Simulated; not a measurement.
# Preparing Ba2Sb2O7 (Imma) as a host crystal, part 3 of 3

Aim: the runs on the perfect crystal Ba2Sb2O7 (Imma) that a defect calculation needs first.

Plane-wave PAW DFT, LDA; relaxation of the host's cell and atoms; PAW set soft_1 (the session's first sound run).

So far. Step 3 (Dielectric tensors of the host): The principal values of the electronic dielectric tensor are 4.34, 4.36 and 4.41. The principal values of the static dielectric tensor are 13.75, 15.01 and 17.86.

### Step 6. Defect free supercell relaxed from its symmetric sites

This cell, the one that will hold the defects, is built from the relaxed host. Its coarser k-points can move the atoms a little, so it is relaxed from the symmetric sites, as the reference for the test of stability.

This step: plane-wave PAW DFT, LDA; relaxation of the defect-free supercell from its symmetric sites; PAW set soft_1.

Contents of pristine.symmetric/input.yaml:

```yaml
crystal:
  lattice:
    - [-3.8079969335, 5.2501835264, 3.946614937]
    - [3.8079969335, -5.2501835264, 3.946614937]
    - [3.8079969335, 5.2501835264, -3.946614937]
  atoms:
    - { symbol: Ba, position: [0.0, 0.0, 0.0] }
    - { symbol: Ba, position: [0.5, 0.0, 0.5] }
    - { symbol: Ba, position: [0.5, 0.0, 0.0] }
    - { symbol: Ba, position: [0.5, 0.5, 0.5] }
    - { symbol: Sb, position: [0.0, 0.5, 0.0] }
    - { symbol: Sb, position: [0.5, 0.5, 0.0] }
    - { symbol: Sb, position: [0.0, 0.0, 0.5] }
    - { symbol: Sb, position: [0.0, 0.5, 0.5] }
    - { symbol: O, position: [0.9539737, 0.3750173744, 0.1817204625] }
    - { symbol: O, position: [0.0969355244, 0.8469355244, 0.25] }
    - { symbol: O, position: [0.2983660883, 0.709442208, 0.5889238803] }
    - { symbol: O, position: [0.3794816722, 0.290557792, 0.0889238803] }
    - { symbol: O, position: [0.6932969119, 0.7722532376, 0.3182795375] }
    - { symbol: O, position: [0.3067030881, 0.6249826256, 0.0789563256] }
    - { symbol: O, position: [0.9539737, 0.7722532376, 0.5789563256] }
    - { symbol: O, position: [0.0460263, 0.2277467624, 0.4210436744] }
    - { symbol: O, position: [0.3067030881, 0.2277467624, 0.6817204625] }
    - { symbol: O, position: [0.6932969119, 0.3750173744, 0.9210436744] }
    - { symbol: O, position: [0.7016339117, 0.290557792, 0.4110761197] }
    - { symbol: O, position: [0.6205183278, 0.709442208, 0.9110761197] }
    - { symbol: O, position: [0.9030644756, 0.1530644756, 0.75] }
    - { symbol: O, position: [0.0460263, 0.6249826256, 0.8182795375] }
basis:
  ecutwfc: 420
  xc_grid: 2
hamiltonian:
  xc: lda
  pseudopotentials: { kind: paw, paw: { folder: soft_1 }, xc_functional: pbe }
kpoints:
  mp_grid: { grid: [1, 1, 1], shift: [0.25, 0.25, 0.25] }
scf:
  occupations: { method: fermi_dirac, width: 0.01 }
  max_iter: 80
output:
  forces: true
relax:
  f_tol: 0.01
  max_steps: 60
  escape_saddle: false
checkpoint:
  write: "../pristine.symmetric.run"
  compress: false
  write_wavefunctions: false
  write_every: 100000
```

Started as:

```sh
$ dft run input.yaml --threads 4 --pin off --max-ram 15073MiB --backend cpu --events-out ev --progress --plain --runs-dir out
```

Numbers of over 12 decimals in the logs are rounded to 6 here.

Log:

```text
[...]
Crystal: 22 atoms, lattice volume = 315.614 Å³
Basis set: ecut = 420 eV, 6209 PW (Γ), exchange–correlation on 108×108×108 points (8 copies of the dense FFT grid, shifted against one another)
Bands: 114, of which v1, the nominal top of the filled ones, is band 92 counted from 1 (91 counted from 0)
Symmetry: 8 space group operations
[...]
k-points: 1
[...]
SCF iter   1: F=—  HF=-56263.814063 eV  |F-HF|=—  |Δ(HF+E_count)|=         —  Δρ=7.27e-2  dr2=5.25e1  ethr=3.10e-3  ⟨swp⟩=10.0  Hψ=658  notcnv=0  defer=12
[...]
SCF iter   9: F=-56247.416867 eV  HF=-56247.416867 eV  |F-HF|=1.16e-7  |Δ(HF+E_count)|=   5.56e-7  Δρ=7.19e-6  dr2=1.88e-7  ethr=1.36e-9  ⟨swp⟩=4.0  Hψ=368  notcnv=0
SCF 1 converged in 9 iterations: F = -56247.416867 eV  dr2 = 1.88e-7
[...]
relax step   1: F+E_penalty+E_count = -56247.41686689 eV  Δ(F+E_penalty+E_count) = +0.000e0 eV  max|allowed force component| = 1.860e-1 eV/Å  Δτ_max = 0.0000 Å  (9 SCF iters, dr2 threshold 2.50e-6 eV, accepted)
[...]
relax step   2: F+E_penalty+E_count = -56247.42978439 eV  Δ(F+E_penalty+E_count) = -1.292e-2 eV  max|allowed force component| = 6.591e-2 eV/Å  Δτ_max = 0.0250 Å  (6 SCF iters, dr2 threshold 2.16e-6 eV, accepted)
relax step   3: F+E_penalty+E_count = -56247.43111293 eV  Δ(F+E_penalty+E_count) = -1.329e-3 eV  max|allowed force component| = 2.027e-2 eV/Å  Δτ_max = 0.0139 Å  (6 SCF iters, dr2 threshold 2.71e-7 eV, accepted)
SCF iter   1: F=—  HF=-56247.431292 eV  |F-HF|=—  |Δ(HF+E_count)|=         —  Δρ=2.06e-4  dr2=7.17e-5  ethr=4.15e-7  ⟨swp⟩=4.0  Hψ=259  notcnv=0  defer=18
[...]
SCF iter   5: F=-56247.431294 eV  HF=-56247.431294 eV  |F-HF|=7.44e-9  |Δ(HF+E_count)|=   8.17e-8  Δρ=4.07e-6  dr2=3.32e-8  ethr=5.43e-11  ⟨swp⟩=5.0  Hψ=382  notcnv=0
SCF 4 converged in 5 iterations: F = -56247.431294 eV  dr2 = 3.32e-8
relax step   4: F+E_penalty+E_count = -56247.43129441 eV  Δ(F+E_penalty+E_count) = -1.815e-4 eV  max|allowed force component| = 2.605e-3 eV/Å  Δτ_max = 0.0026 Å  (5 SCF iters, accepted)
SCF converged after 5 iterations
Free energy (F): -56247.431294 eV
[...]
Internal energy: -56247.431294 eV  (E = F + TS)
E sigma→0 (E₀):  -56247.431294 eV
Fermi energy:    10.694976 eV
[...]
--- Forces (eV/Å), atoms counted from 1 ---
  atom   1  Ba     0.00000000    -0.00000000     0.00000000
  atom   2  Ba     0.00000000     0.00000000     0.00000000
  atom   3  Ba     0.00000000    -0.00000000    -0.00000000
  atom   4  Ba     0.00000000     0.00000000     0.00000000
  atom   5  Sb    -0.00000000     0.00000000     0.00000000
  atom   6  Sb     0.00000000     0.00000000     0.00000000
  atom   7  Sb    -0.00000000     0.00000000    -0.00000000
  atom   8  Sb     0.00000000     0.00000000     0.00000000
  atom   9  O     -0.00157484    -0.00076816    -0.00053522
  atom  10  O      0.00000000     0.00000000     0.00260460
  atom  11  O      0.00000000     0.00061593    -0.00171748
  atom  12  O      0.00000000     0.00061593     0.00171748
  atom  13  O      0.00157484     0.00076816    -0.00053522
  atom  14  O      0.00157484    -0.00076816     0.00053522
  atom  15  O      0.00157484    -0.00076816    -0.00053522
  atom  16  O     -0.00157484     0.00076816     0.00053522
  atom  17  O     -0.00157484    -0.00076816     0.00053522
  atom  18  O     -0.00157484     0.00076816    -0.00053522
  atom  19  O      0.00000000    -0.00061593     0.00171748
  atom  20  O      0.00000000    -0.00061593    -0.00171748
  atom  21  O      0.00000000     0.00000000    -0.00260460
  atom  22  O      0.00157484     0.00076816     0.00053522
  max |Σ_I F_I| component: 9.76e-19 eV/Å
--- Relaxed structure (4 steps of the walk, 4 accepted, 0 SCFs on fresh bases) ---
  F+E_penalty+E_count = -56247.43129441 eV   max|allowed force component| = 2.605e-3 eV/Å
  atoms:
    - { symbol: Ba, position: [0, 0, 0] }
    - { symbol: Ba, position: [0.500000, 0, 0.500000] }
    - { symbol: Ba, position: [0.500000, -2.7755575615628914e-17, -2.7755575615628914e-17] }
    - { symbol: Ba, position: [0.500000, 0.5, 0.5] }
    - { symbol: Sb, position: [0.0, 0.5, 2.7755575615628914e-17] }
    - { symbol: Sb, position: [0.500000, 0.500000, 0] }
    - { symbol: Sb, position: [0.0, 2.7755575615628914e-17, 0.5] }
    - { symbol: Sb, position: [0, 0.5, 0.5] }
    - { symbol: O, position: [0.954716, 0.377842, 0.183273] }
    - { symbol: O, position: [0.101540, 0.851540, 0.250000] }
    - { symbol: O, position: [0.299261, 0.709842, 0.589419] }
    - { symbol: O, position: [0.379578, 0.290158, 0.089419] }
    - { symbol: O, position: [0.694569, 0.771443, 0.316727] }
    - { symbol: O, position: [0.305431, 0.622158, 0.076874] }
    - { symbol: O, position: [0.954716, 0.771443, 0.576874] }
    - { symbol: O, position: [0.045284, 0.228557, 0.423126] }
    - { symbol: O, position: [0.305431, 0.228557, 0.683273] }
    - { symbol: O, position: [0.694569, 0.377842, 0.923126] }
    - { symbol: O, position: [0.700739, 0.290158, 0.410581] }
    - { symbol: O, position: [0.620422, 0.709842, 0.910581] }
    - { symbol: O, position: [0.898460, 0.148460, 0.750000] }
    - { symbol: O, position: [0.045284, 0.622158, 0.816727] }
```

Wall time 3.3 s (4 threads of Arm Neoverse V2, shared host); peak memory 0.54 GiB; 11 s of CPU time.

The steps of the relaxation:

```
step  energy less that of the first step (eV)  largest force component (eV/Å)
   1                                   0.0000                          0.1860
   2                                  -0.0129                          0.0659
   3                                  -0.0142                          0.0203
   4                                  -0.0144                          0.0026
```

Forces are held to the 8 operations that the run works with; a distortion that breaks them can't arise in this run.

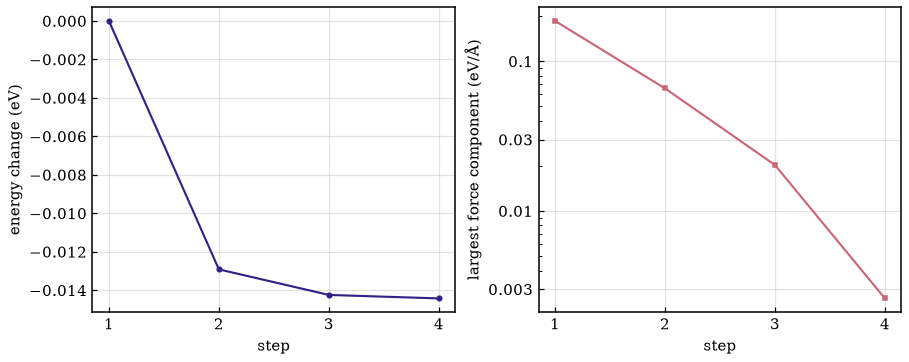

Energy and largest force along the relaxation.

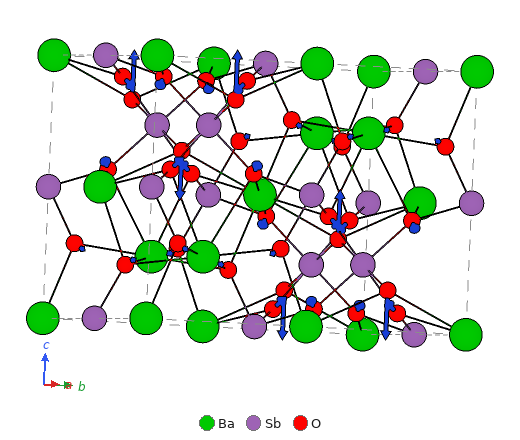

Displacements in the relaxation, exaggerated; the longest in the cell stands for 0.04 Å. Some periodic images of atoms are drawn too.

The atoms that moved most (Å):

```
atom      dx      dy      dz  length
 O21   0.000   0.000  -0.036   0.036
 O10   0.000   0.000   0.036   0.036
 O17   0.014  -0.003  -0.008   0.016
 O13  -0.014   0.003   0.008   0.016
 O15  -0.014  -0.003   0.008   0.016
 O16   0.014   0.003  -0.008   0.016
 O14  -0.014  -0.003  -0.008   0.016
 O22  -0.014   0.003  -0.008   0.016
```

The relaxed structure:

```xyz
22
Lattice="-3.8080 5.2502 3.9466 3.8080 -5.2502 3.9466 3.8080 5.2502 -3.9466" Properties=species:S:1:pos:R:3 pbc="T T T"
Ba    0.0000    0.0000    0.0000
Ba    0.0000    5.2502    0.0000
Ba   -1.9040    2.6251    1.9733
Ba    1.9040    2.6251    1.9733
Sb    1.9040   -2.6251    1.9733
Sb    0.0000    0.0000    3.9466
Sb    1.9040    2.6251   -1.9733
Sb    3.8080    0.0000    0.0000
O    -1.4988    3.9909    4.5358
O     3.8080   -2.6251    2.7748
O     3.8080    0.9389    1.6563
O     0.0000    0.9389    2.2903
O     1.4988    1.2593    4.5358
O     1.4988   -1.2593    3.3574
O     1.4988    3.9909    4.5358
O     2.3092    1.2593   -0.5892
O     2.3092    3.9909   -0.5892
O     2.3092    6.5095    0.5892
O     0.0000    4.3112    2.2903
O     3.8080    4.3112    1.6563
O     0.0000    7.8753    1.1718
O     5.3068    1.2593   -0.5892
```

The relaxation ends 0.7 meV an atom lower, with a largest force component of 0.0026 eV/Å.

### Step 7. Defect free supercell relaxed from displaced atoms

This step: plane-wave PAW DFT, LDA; relaxation of the defect-free supercell from random displacements, a test of the host's stability; PAW set soft_1.

pristine.rattled/input.yaml, as its differences from pristine.symmetric/input.yaml of step 6:

```diff
@@ -43,6 +43,6 @@
   f_tol: 0.01
-  max_steps: 60
-  escape_saddle: false
+  max_steps: 120
+  random_displacement: { amplitude: 0.08, seed: 8622 }
 checkpoint:
-  write: "../pristine.symmetric.run"
+  write: "../pristine.rattled.run"
   compress: false
```

Log:

```text
[...]
Crystal: 22 atoms, lattice volume = 315.614 Å³
Basis set: ecut = 420 eV, 6209 PW (Γ), exchange–correlation on 108×108×108 points (8 copies of the dense FFT grid, shifted against one another)
Bands: 114, of which v1, the nominal top of the filled ones, is band 92 counted from 1 (91 counted from 0)
Symmetry: 1 space group operations
k-points: 1
[...]
SCF iter   1: F=—  HF=-56263.067717 eV  |F-HF|=—  |Δ(HF+E_count)|=         —  Δρ=7.25e-2  dr2=5.26e1  ethr=3.10e-3  ⟨swp⟩=11.0  Hψ=670  notcnv=0  defer=11
[...]
SCF iter   9: F=-56246.603571 eV  HF=-56246.603571 eV  |F-HF|=1.07e-7  |Δ(HF+E_count)|=   5.32e-7  Δρ=7.03e-6  dr2=1.66e-7  ethr=1.36e-9  ⟨swp⟩=4.0  Hψ=370  notcnv=0
SCF 1 converged in 9 iterations: F = -56246.603571 eV  dr2 = 1.66e-7
[...]
relax step   1: F+E_penalty+E_count = -56246.60357094 eV  Δ(F+E_penalty+E_count) = +0.000e0 eV  max|allowed force component| = 2.282e0 eV/Å  Δτ_max = 0.0000 Å  (9 SCF iters, dr2 threshold 2.50e-6 eV, accepted)
[...]
relax step   2: F+E_penalty+E_count = -56246.96893608 eV  Δ(F+E_penalty+E_count) = -3.654e-1 eV  max|allowed force component| = 1.438e0 eV/Å  Δτ_max = 0.1994 Å  (8 SCF iters, dr2 threshold 1.00e-4 eV, accepted)
relax step   3: F+E_penalty+E_count = -56247.43023753 eV  Δ(F+E_penalty+E_count) = -4.613e-1 eV  max|allowed force component| = 3.943e-2 eV/Å  Δτ_max = 0.1343 Å  (6 SCF iters, dr2 threshold 1.00e-4 eV, accepted)
relax step   4: F+E_penalty+E_count = -56247.43024256 eV  Δ(F+E_penalty+E_count) = -5.032e-6 eV  max|allowed force component| = 3.915e-2 eV/Å  Δτ_max = 0.0000 Å  (4 SCF iters, accepted)
SCF iter   1: F=—  HF=-56247.431739 eV  |F-HF|=—  |Δ(HF+E_count)|=         —  Δρ=7.67e-4  dr2=1.59e-3  ethr=3.05e-5  ⟨swp⟩=3.0  Hψ=208  notcnv=0  defer=18
[...]
SCF iter   6: F=-56247.431289 eV  HF=-56247.431289 eV  |F-HF|=2.73e-8  |Δ(HF+E_count)|=   1.76e-7  Δρ=6.34e-6  dr2=8.62e-8  ethr=5.43e-11  ⟨swp⟩=3.0  Hψ=465  notcnv=0
SCF 5 converged in 6 iterations: F = -56247.431289 eV  dr2 = 8.62e-8
relax step   5: F+E_penalty+E_count = -56247.43128907 eV  Δ(F+E_penalty+E_count) = -1.047e-3 eV  max|allowed force component| = 3.645e-3 eV/Å  Δτ_max = 0.0110 Å  (6 SCF iters, accepted)
SCF converged after 6 iterations
Free energy (F): -56247.431289 eV
[...]
Internal energy: -56247.431289 eV  (E = F + TS)
E sigma→0 (E₀):  -56247.431289 eV
Fermi energy:    10.694765 eV
[...]
--- Forces (eV/Å), atoms counted from 1 ---
  atom   1  Ba     0.00063312    -0.00057696    -0.00026310
  atom   2  Ba    -0.00030128     0.00040207     0.00041632
  atom   3  Ba     0.00032051    -0.00019597    -0.00118069
  atom   4  Ba    -0.00000553     0.00011034    -0.00053563
  atom   5  Sb     0.00061859    -0.00045981    -0.00059241
  atom   6  Sb     0.00024925    -0.00036419     0.00024989
  atom   7  Sb    -0.00048234     0.00033491     0.00017185
  atom   8  Sb    -0.00044979     0.00015685    -0.00004282
  atom   9  O      0.00232619     0.00149044    -0.00089961
  atom  10  O     -0.00028241    -0.00016861    -0.00294329
  atom  11  O      0.00000698    -0.00364461    -0.00234908
  atom  12  O      0.00020287    -0.00309771     0.00260935
  atom  13  O     -0.00262812    -0.00057527    -0.00212031
  atom  14  O     -0.00314466     0.00064264     0.00156983
  atom  15  O     -0.00247830     0.00083750    -0.00157857
  atom  16  O      0.00255549    -0.00074750     0.00154049
  atom  17  O      0.00275921     0.00135103     0.00188773
  atom  18  O      0.00260771    -0.00093877    -0.00116193
  atom  19  O     -0.00026491     0.00340530     0.00293192
  atom  20  O      0.00078156     0.00329498    -0.00268924
  atom  21  O      0.00005170    -0.00019811     0.00274830
  atom  22  O     -0.00312334    -0.00105886     0.00213010
  max |Σ_I F_I| component: 1.01e-4 eV/Å
--- Relaxed structure (5 steps of the walk, 5 accepted, 0 SCFs on fresh bases) ---
  F+E_penalty+E_count = -56247.43128907 eV   max|allowed force component| = 3.645e-3 eV/Å
  atoms:
    - { symbol: Ba, position: [0.000334, -0.000513, -0.000315] }
    - { symbol: Ba, position: [0.500205, -0.000510, 0.499625] }
    - { symbol: Ba, position: [0.500457, -0.000372, -0.000339] }
    - { symbol: Ba, position: [0.500314, 0.499564, 0.499653] }
    - { symbol: Sb, position: [0.000287, 0.499496, -0.000339] }
    - { symbol: Sb, position: [0.500282, 0.499501, -0.000355] }
    - { symbol: Sb, position: [0.000258, -0.000490, 0.499667] }
    - { symbol: Sb, position: [0.000278, 0.499516, 0.499684] }
    - { symbol: O, position: [0.954997, 0.377316, 0.182911] }
    - { symbol: O, position: [0.101880, 0.851107, 0.249674] }
    - { symbol: O, position: [0.299558, 0.709336, 0.589148] }
    - { symbol: O, position: [0.379947, 0.289672, 0.089105] }
    - { symbol: O, position: [0.694845, 0.771022, 0.316404] }
    - { symbol: O, position: [0.305709, 0.621679, 0.076593] }
    - { symbol: O, position: [0.955001, 0.770993, 0.576574] }
    - { symbol: O, position: [0.045518, 0.228008, 0.422741] }
    - { symbol: O, position: [0.305678, 0.228014, 0.682904] }
    - { symbol: O, position: [0.694854, 0.377310, 0.922743] }
    - { symbol: O, position: [0.700989, 0.289705, 0.410223] }
    - { symbol: O, position: [0.620657, 0.709293, 0.910160] }
    - { symbol: O, position: [0.898648, 0.147871, 0.749673] }
    - { symbol: O, position: [0.045535, 0.621677, 0.816428] }
```

The job ended after 6.4 s (4 threads; peak memory 0.52 GiB).

Relaxation path:

```
step  energy less that of the first step (eV)  largest force component (eV/Å)
   1                                   0.0000                          2.2816
   2                                  -0.3654                          1.4383
   3                                  -0.8267                          0.0394
   4                                  -0.8267                          0.0391
   5                                  -0.8277                          0.0036
```

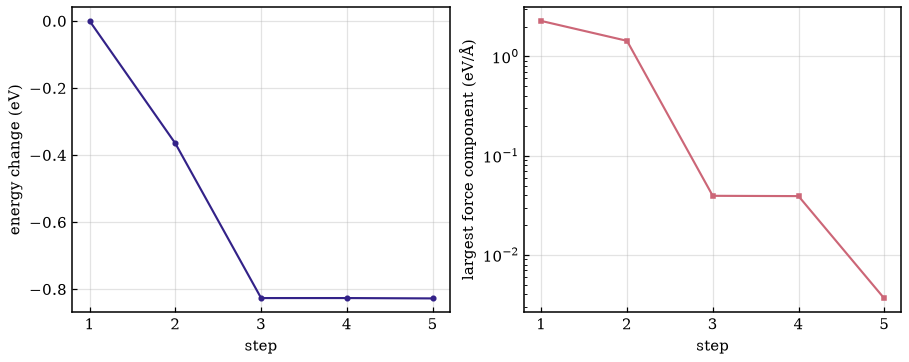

Energy and largest force along the relaxation.

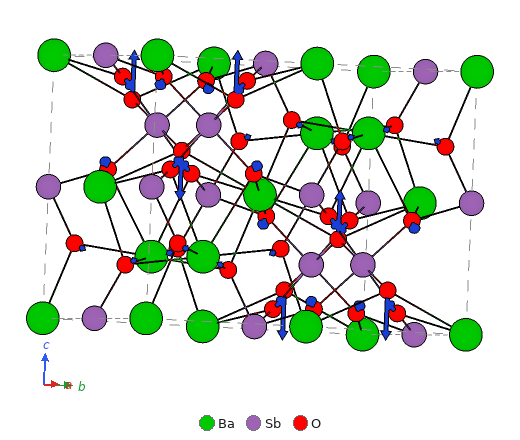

Displacements in the relaxation from the typed sites, exaggerated, the mean shift taken out; the longest in the cell stands for 0.04 Å. Some periodic images of atoms are drawn too.

The atoms that moved most (Å, from the sites as typed, ahead of the random displacement, the mean shift of all atoms taken out):

```
atom      dx      dy      dz  length
 O21   0.000   0.000  -0.037   0.037
 O10   0.000   0.000   0.037   0.037
 O17   0.014  -0.003  -0.008   0.016
 O16   0.014   0.003  -0.008   0.016
 O22  -0.014   0.003  -0.008   0.016
 O14  -0.014  -0.003  -0.008   0.016
  O9   0.014  -0.003   0.008   0.016
 O15  -0.014  -0.003   0.008   0.016
```

Final coordinates:

```xyz
22
Lattice="-3.8080 5.2502 3.9466 3.8080 -5.2502 3.9466 3.8080 5.2502 -3.9466" Properties=species:S:1:pos:R:3 pbc="T T T"
Ba   -0.0044    0.0028    0.0005
Ba   -0.0042    5.2520    0.0003
Ba   -1.9084    2.6277    1.9750
Ba    1.8998    2.6272    1.9742
Sb    1.8997   -2.6227    1.9738
Sb   -0.0043    0.0022    3.9472
Sb    1.8999    2.6273   -1.9729
Sb    3.8039    0.0023    0.0004
O    -1.5033    3.9932    4.5362
O     3.8038   -2.6227    2.7757
O     3.8039    0.9417    1.6566
O    -0.0045    0.9418    2.2911
O     1.4949    1.2612    4.5365
O     1.4949   -1.2568    3.3578
O     1.4949    3.9932    4.5363
O     2.3047    1.2614   -0.5889
O     2.3048    3.9931   -0.5889
O     2.3046    6.5117    0.5897
O    -0.0040    4.3131    2.2909
O     3.8034    4.3131    1.6568
O    -0.0042    7.8776    1.1715
O     5.3029    1.2615   -0.5889
```

The relaxation ends 38 meV an atom lower than the displaced start, with a largest force component of 0.0036 eV/Å.

### Step 8. Results

```json
{
  "primitive cell vectors, lengths": "7.592, 7.592, 7.592 Å",
  "electronic dielectric constant": "principal values (4.34, 4.36, 4.41)",
  "static dielectric constant": "principal values (13.75, 15.01, 17.86)",
  "gap on the k-mesh of the response run (PBEsol)": "1.44 eV",
  "supercell relaxed in its symmetry less the displaced and relaxed one": "0.000 eV",
  "energy an atom at one point at (¼, ¼, ¼) less that on the dense mesh": "-0.002 eV"
}
```

Step 6: From the first step to the last the energy fell by 0.014 eV, and the largest move was 0.036 Å (O21 and 1 other atom alike). Step 7: The energy fell by 0.828 eV from the randomly displaced start; against the sites as typed, O21 ends farthest off, by 0.04 Å, once the mean shift is taken out. The displaced cell ends within 0.01 eV of the symmetric one relaxed in its symmetry, so no lower structure shows in this supercell. The k-mesh can miss the band edges, so this gap is an upper bound at this level. All at zero temperature.

[Logs are printed without paths, hosts, clocks, repeated set-up lines and the standing remarks that a program may print on its own settings, such as how far it seeks lower states.]

[Hosts, paths, dates, database ids (printed as entryN), source tags and the programs' standing remarks are cut or masked in the printed files.]

[Runs of the host that timed out are not shown.]

[For some hosts the program warned that the k-mesh of the response run may be too coarse for force constants and the static dielectric constant; such warnings are not always shown.]
